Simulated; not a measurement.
System: FeSe₂, space group Pnnm (No. 58).

Input file:
```
crystal:
  lattice:
    - [4.7217660592, 0.0, 0.0]
    - [0.0, 5.6892495527, 0.0]
    - [0.0, 0.0, 3.5462902495]
  atoms:
    - { symbol: Fe, position: [0.0, 0.0, 0.0] }
    - { symbol: Fe, position: [0.5, 0.5, 0.5] }
    - { symbol: Se, position: [0.2188438358, 0.3667283498, 0.0] }
    - { symbol: Se, position: [0.7811561642, 0.6332716502, 0.0] }
    - { symbol: Se, position: [0.7188438358, 0.1332716502, 0.5] }
    - { symbol: Se, position: [0.2811561642, 0.8667283498, 0.5] }
kpoints:
  mp_grid: { grid: [4, 4, 6] }
hamiltonian:
  xc: pbesol
scf:
  occupations: { method: fixed }
phonons:
  method: dfpt
  dielectric: true
  qpoints: [[0, 0, 0]]
  rigid_motions: translations
```

Run as:
```bash
dft run input.yaml --threads 4 --pin off --max-ram 5529MiB --backend cpu --events-out ev --progress --plain --runs-dir out
```

Calculation: Born effective charges by linear response at the zone centre, in units of the proton charge, Cartesian axes of the given cell; DFT, PBEsol, plane waves, PAW. Level: PBEsol, no spin polarisation.

periodic directions 3; potentials PAW; wave cutoff 420 eV; k mesh 4×4×6.

Describe the result: the mean Born effective charge of each atom. The cases: Fe 1; Fe 2; Se 1; Se 2; Se 3; Se 4.

Fe 1 and Fe 2 share the largest size, 5.62 e, and the charges add up to 0.00 e. Fe 1 and Fe 2 are equally anisotropic; for Fe 1: its diagonal components run from −6.21 to −4.51 e. The Born charge xx, in e, is −6.143 for Fe 1, −6.143 for Fe 2, 3.072 for Se 1, 3.072 for Se 2, 3.072 for Se 3 and 3.072 for Se 4. The Born charge zz, in e, is −4.513 for Fe 1, −4.513 for Fe 2, 2.256 for Se 1, 2.256 for Se 2, 2.256 for Se 3 and 2.256 for Se 4.

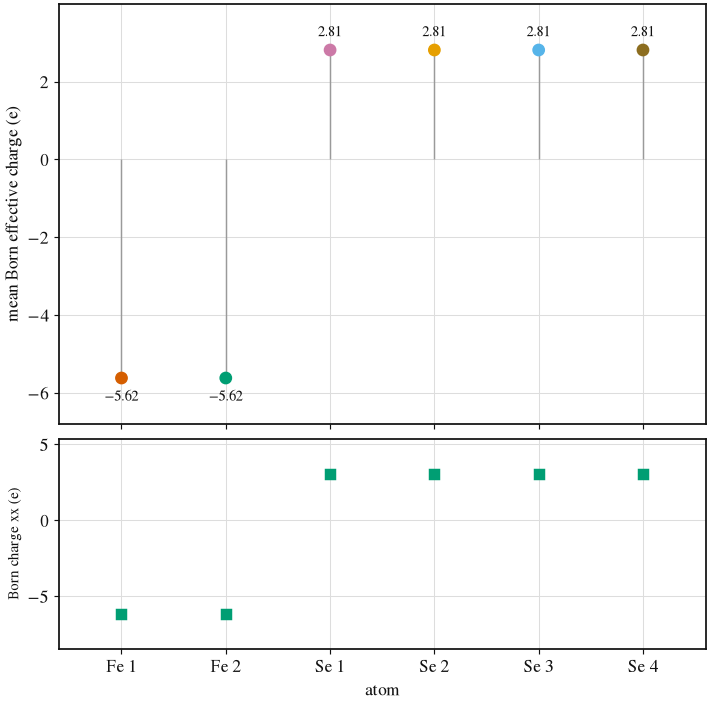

Note: field response not settled on the k mesh; run without spin, though Fe often carries a moment.

The PBEsol phonon run behind this needed 2.8 min (wall time) on 4 threads of Arm Neoverse V1, with a peak memory of 1.6 GiB. The host was shared with other jobs. The program was a development build.
